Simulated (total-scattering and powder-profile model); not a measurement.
# Thermal motion in the pair distribution function of KBa₂Cd₂Sb₃

KBa₂Cd₂Sb₃, orthorhombic, space group Pnma (No. 62); a = 13.363 Å, b = 5.033 Å and c = 17.035 Å (computed by DFT). G(r) was computed for neutrons from the same positions with three strengths of thermal motion, and cut at Q = 40 Å⁻¹.

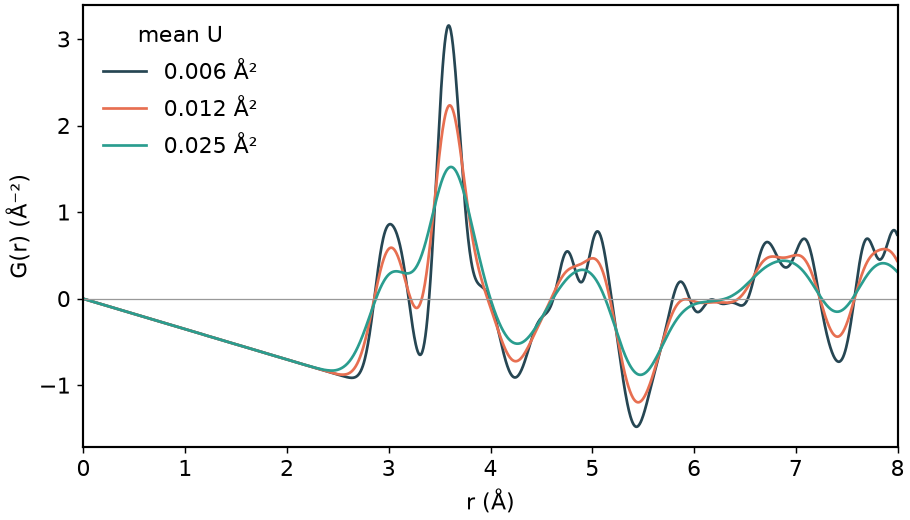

The highest peak shown, at 3.59 Å, sinks from 3.2 to 1.5 Å⁻² as the mean square displacement of the atoms (along one direction) goes from 0.006 to 0.025 Å². A pair's distance spreads by the displacements of both atoms, so its peak has the variance Uᵢ + Uⱼ; the number of pairs, and with it the area, stays. The model lets near neighbours move partly together, which keeps the first peaks sharper than the far ones. The structure is taken as given: this run doesn't tell whether it is the form that the compound takes at room conditions.
